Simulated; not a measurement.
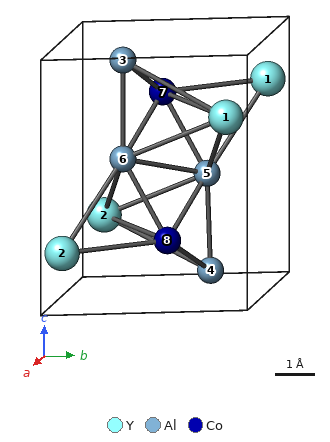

Fig. 1: The structure (ball-and-stick view of the cell of the calculation, seen slightly off an axis; atoms are numbered from 1 in the order of the input). An atom can appear more than once, as a periodic image.

# Run report: YAl$_{2}$Co, single-point calculation

The run: single-point calculation of YAl$_{2}$Co (P1, 8 atoms in the cell). Method and program: DFT PBE, scalar-relativistic, plane waves, PAW, no spin polarisation.

The structure derives from a Materials Project entry. Figures and captions count atoms from 1; the log counts them from 0 in places.

Output:
```
Engine: dft, x86_64-unknown-linux-gnu
Pseudopotentials: kind: paw
Pseudopotential: Y, paw, valence charge 11, recommended cutoff 420 eV (normal), Y.paw
Pseudopotential: Al, paw, valence charge 3, recommended cutoff 420 eV (normal), Al.paw
Pseudopotential: Co, paw, valence charge 17, recommended cutoff 420 eV (normal), Co.paw
Functional definition: PBE
  parameter kappa = 0.804
  parameter beta = 0.06672455060314922
  exchange = pbe_x(kappa = kappa, mu = beta*pi^2/3)
  correlation = pbe_c(beta = beta)
Crystal: 8 atoms, lattice volume = 140.883 Å³
Basis set: ecut = 420 eV, 2765 PW (Γ), exchange–correlation on 54×80×96 points (8 copies of the dense FFT grid, shifted against one another)
Bands: 42, of which v1, the nominal top of the filled ones, is band 34 counted from 1 (33 counted from 0)
Symmetry: 1 space group operations
Space group: P1 (ITA 1), of the structure as read, at distance tolerance 5.2e-5 Å
k-points: 304 of 600 (time reversal used)
Non-local potential: Y, projectors of the file, l = 0: 3, l = 1: 2, l = 2: 2, l = 3: 1
Non-local potential: Al, projectors of the file, l = 0: 2, l = 1: 2, l = 2: 1
Non-local potential: Co, projectors of the file, l = 0: 3, l = 1: 2, l = 2: 3, l = 3: 1
PAW form: soft (Blöchl's): semilocal exchange-correlation on the pseudo side does not see the compensation charge
PAW one-centre angular grid: Y, 590 points (default); XC on 64 Gauss nodes
PAW one-centre angular grid: Al, 110 points (default); XC on 64 Gauss nodes
PAW one-centre angular grid: Co, 590 points (default); XC on 64 Gauss nodes
Initial density: superposition of atomic densities (neutral atoms: chi_scale 0, normalization atom), corrected by the library's trained network
Initial wavefunctions: pseudopotential atomic-orbital guess
Functional: x = pbe(κ = 0.804, μ = 0.2195149727645171), c = pbe(β = 0.06672455060314922)
SCF iter   1: F=—  HF=-20103.935551 eV  |F-HF|=—  |Δ(HF+E_count)|=         —  Δρ=5.98e-3  dr2=3.36e-2  ethr=1.77e-3  ⟨swp⟩=6.8  Hψ=53279  notcnv=0  defer=30
preconditioner: auto → Kerker (q_TF=auto, 2.416 Å⁻¹)  [metal: Δε(μ)=0.001 eV  Ē_g=4.395 eV  σ=0.050 eV  W_gap=0.01  n_scr=26 (ndim 8)  ℏωp=18.8 eV  f_vac=0.000  D(μ)=7.89/eV (n_scr^D=72)]
SCF iter   2: F=—  HF=-20103.933472 eV  |F-HF|=—  |Δ(HF+E_count)|=   2.08e-3  Δρ=2.14e-3  dr2=5.62e-3  ethr=4.94e-5  ⟨swp⟩=1.5  Hψ=16781  notcnv=0  defer=91
SCF iter   3: F=—  HF=-20103.932745 eV  |F-HF|=—  |Δ(HF+E_count)|=   7.27e-4  Δρ=8.83e-4  dr2=1.30e-3  ethr=8.27e-6  ⟨swp⟩=2.6  Hψ=17113  notcnv=0  defer=91
SCF iter   4: F=—  HF=-20103.932653 eV  |F-HF|=—  |Δ(HF+E_count)|=   9.21e-5  Δρ=1.72e-4  dr2=6.00e-5  ethr=1.91e-6  ⟨swp⟩=1.1  Hψ=12130  notcnv=0  defer=91
SCF iter   5: F=—  HF=-20103.932695 eV  |F-HF|=—  |Δ(HF+E_count)|=   4.26e-5  Δρ=5.59e-5  dr2=4.03e-6  ethr=8.82e-8  ⟨swp⟩=2.2  Hψ=16900  notcnv=0  defer=91
SCF iter   6: F=—  HF=-20103.932695 eV  |F-HF|=—  |Δ(HF+E_count)|=   2.07e-7  Δρ=1.25e-5  dr2=2.15e-7  ethr=5.93e-9  ⟨swp⟩=2.5  Hψ=18916  notcnv=0  defer=91
SCF iter   7: F=-20103.932695 eV  HF=-20103.932695 eV  |F-HF|=2.27e-8  |Δ(HF+E_count)|=   2.96e-8  Δρ=4.57e-6  dr2=2.37e-8  ethr=1.47e-10  ⟨swp⟩=9.1  Hψ=50727  notcnv=0
SCF 1 converged in 7 iterations: F = -20103.932695 eV  dr2 = 2.37e-8
  greatest PAW one-centre occupation: 1.000 electrons in one spin orbital (limit 2), on the Co atom at site 6 (counted from 0), in its partial waves of l = 1
SCF converged after 7 iterations
Free energy (F): -20103.932695 eV
Harris-Foulkes:  -20103.932695 eV  (|F-HF|=2.27e-8)
Internal energy: -20103.922793 eV  (E = F + TS)
E sigma→0 (E₀):  -20103.927744 eV
Entropy (-TS):   -0.009902 eV (-1.238 meV/atom)
Fermi energy:    10.615796 eV
--- Per-component energies (eV) ---
  E_band       = -870.444732
  E_kinetic    = 1623.071344
  E_local      = -10003.557168  (includes V_loc(G=0)·N_el)
  E_nonlocal   = 1051.090447
  E_hartree    = 4248.447970
  E_xc         = -827.881914
  E_vxc        = -929.964273  (∫ρ·V_xc dr)
  E_paw        = -10555.452329  (= ΣΔE_a)
  E_vpaw       = -1107.968812  (= ΣTr[D̂ρ^β])
  E_aug_tail   = 0.000141  (compensation charges beyond the density's cutoff)
  E_ewald      = -5639.641285
  E_smearing   = -0.009902  (= −TS)
  E_closure    = 0.000000  (closes the sum)
  Σ components = -20103.932695   (vs F -20103.932695, Δ=0.00e0)
--- Forces (eV/Å), atoms counted from 1 ---
  atom   1  Y      0.04447731    -0.02124611     0.02701502
  atom   2  Y      0.01980948    -0.18875327     0.01152202
  atom   3  Al     0.04130582     0.11206301     0.09922535
  atom   4  Al    -0.22695566     0.24701595    -0.41850324
  atom   5  Al     0.00300792    -0.17443180     0.13604267
  atom   6  Al     0.00068281     0.18552067    -0.03476132
  atom   7  Co     0.01200955    -0.16243875     0.16258335
  atom   8  Co     0.10566557     0.00227182     0.01687386
  max |Σ_I F_I| component: 2.79e-6 eV/Å
--- Stress (GPa, compression-positive) ---
        1.881268       0.013801       0.061690
        0.013801       0.726071      -0.077515
        0.061690      -0.077515       1.999080
  P = ⅓ Tr σ = 1.5355 GPa (15.355 kbar)
--- Band table (eV; the first three rows and the last of 304) ---
  k-point 0: bands = ["-83.6324", "-83.6234", "-46.9531", "-46.9457", "-46.9429", "-46.9366", "-46.9174", "-46.9079", "-31.5793", "-31.5494", "-11.7980", "-11.5858", "-11.5778", "-11.5624", "-11.5594", "-11.5428", "1.7655", "4.6501", "4.6797", "7.6240", "7.9421", "8.0554", "8.1693", "8.4583", "8.8590", "9.0439", "9.3620", "9.4164", "9.5288", "9.7170", "9.7321", "9.8519", "10.5814", "10.8023", "11.4447", "11.4670", "11.5920", "11.6625", "11.8029", "13.5238", "13.6206", "14.1023"]
  k-point 1: bands = ["-83.6324", "-83.6234", "-46.9531", "-46.9457", "-46.9429", "-46.9366", "-46.9174", "-46.9079", "-31.5787", "-31.5501", "-11.7847", "-11.5998", "-11.5764", "-11.5716", "-11.5501", "-11.5442", "1.8579", "3.8667", "5.5037", "7.5299", "7.9772", "8.0104", "8.1823", "8.4895", "8.8716", "9.1940", "9.2149", "9.3720", "9.5112", "9.6498", "9.8301", "9.9420", "10.4291", "10.7022", "11.0890", "11.4606", "11.7150", "11.7655", "12.1893", "13.4311", "13.5912", "14.0384"]
  k-point 2: bands = ["-83.6324", "-83.6234", "-46.9531", "-46.9457", "-46.9429", "-46.9366", "-46.9174", "-46.9079", "-31.5773", "-31.5515", "-11.7480", "-11.6416", "-11.5732", "-11.5697", "-11.5482", "-11.5472", "2.1299", "3.1589", "6.3030", "7.3395", "7.8481", "7.8854", "8.4183", "8.5826", "8.9474", "8.9613", "9.3618", "9.3881", "9.4717", "9.5889", "9.7501", "10.2907", "10.3101", "10.3708", "10.8209", "11.0888", "11.9999", "12.1654", "12.2050", "13.3521", "13.6671", "14.2181"]
  k-point 303: bands = ["-83.6324", "-83.6234", "-46.9533", "-46.9460", "-46.9434", "-46.9366", "-46.9174", "-46.9078", "-31.5707", "-31.5464", "-11.6905", "-11.6888", "-11.6739", "-11.6680", "-11.5584", "-11.5401", "4.5634", "4.6222", "5.1164", "5.1984", "7.6748", "7.7050", "8.5768", "8.6259", "8.7430", "8.7645", "9.0285", "9.0461", "9.5327", "9.5561", "9.6813", "9.7005", "9.7983", "9.8105", "10.5065", "10.5375", "12.0681", "12.1196", "13.0468", "13.0907", "14.2321", "14.2745"]
--- Bader charges: 8 sites ---
  site symbol  charge [e]  shift [e]
     0      Y      1.4654     0.0000
     1      Y      1.4658     0.0000
     2     Al      0.7469     0.0015
     3     Al      0.6713     0.0012
     4     Al      0.7599     0.0014
     5     Al      0.7619     0.0014
     6     Co     -2.8903     0.0029
     7     Co     -2.9809     0.0026
  estimated error of the sums over rays = 9.8e-4 e
```

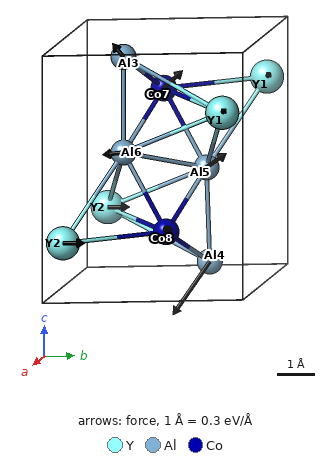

Fig. 2: Forces on the atoms as black arrows (ball-and-stick view of the cell of the calculation, seen at an oblique angle; atoms are numbered from 1 in the order of the input). The largest act on Al4 (0.54 eV/Å); Co7 (0.23 eV/Å); Al5 (0.22 eV/Å); Y2 (0.19 eV/Å), among others. The geometry is not a stationary point of this energy.

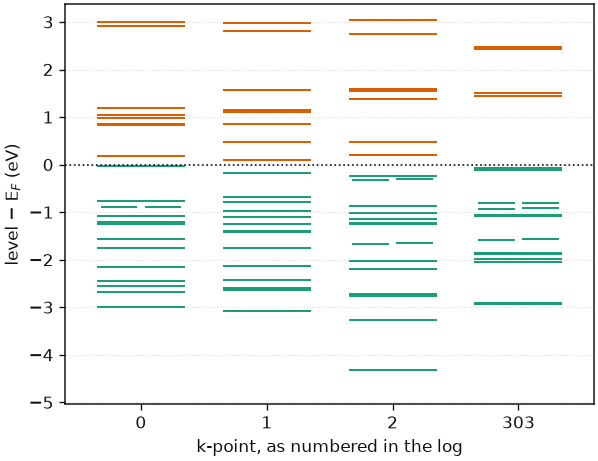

Fig. 3: Kohn–Sham levels near the Fermi level (dotted) at the few k-points that the log prints; levels within 0.02 eV of each other stand side by side. The system is metallic on the full mesh.

This output came from the following input.

Input file:
```yaml
crystal:
  lattice:
    - [-4.00299365, 0.0, 0.0]
    - [2.001496825, -5.070634965, 0.0]
    - [0.0, 0.0, 6.94082955]
  atoms:
    - { symbol: "Y", position: [0.94206451, 0.88412902, 0.75] }
    - { symbol: "Y", position: [0.05793549, 0.11587098, 0.25] }
    - { symbol: Al, position: [0.66496169, 0.32992338, 0.94344795] }
    - { symbol: Al, position: [0.3361413771, 0.6868413251, 0.0628726802] }
    - { symbol: Al, position: [0.33503831, 0.67007662, 0.44344795] }
    - { symbol: Al, position: [0.66496169, 0.32992338, 0.55655205] }
    - { symbol: Co, position: [0.21523176, 0.43046352, 0.75] }
    - { symbol: Co, position: [0.78476824, 0.56953648, 0.25] }
basis:
  ecutwfc: 420
  fft_grid_basis: typed
kpoints:
  mp_grid: { grid: [10, 10, 6] }
hamiltonian:
  xc: pbe
  pseudopotentials: { kind: paw }
scf:
  occupations: { method: gaussian, width: 0.05 }
output:
  forces: true
  stress: true
  eigenvalues: true
  bader: true
  write_density: true
  volumetric_format: npy
```

Run as:
```bash
dft run input.yaml --threads 2 --pin off --max-ram 4096MiB --backend cpu --events-out ev --progress --plain --runs-dir out
```

Results in brief:

| quantity | value |
| --- | --- |
| outcome | converged |
| space group (tolerance 0.01 Å) | P1 (1) |
| electrons treated | 68 |
| free energy | −20103.9327 eV |
| Fermi energy | 10.616 eV |
| gap on the k-point mesh | none (metallic) |
| pressure | 1.54 GPa |
| largest force (length of the vector) | 0.536 eV/Å |
| hardware | 2 threads of Intel Xeon @ 2.70GHz, 189 GiB of memory available, shared host |
| wall time | 2.6 min (CPU time 5.2 min) |
| peak memory | 1.4 GiB |

Notes:

The run has no spin polarisation, so a magnetic state may lie lower.
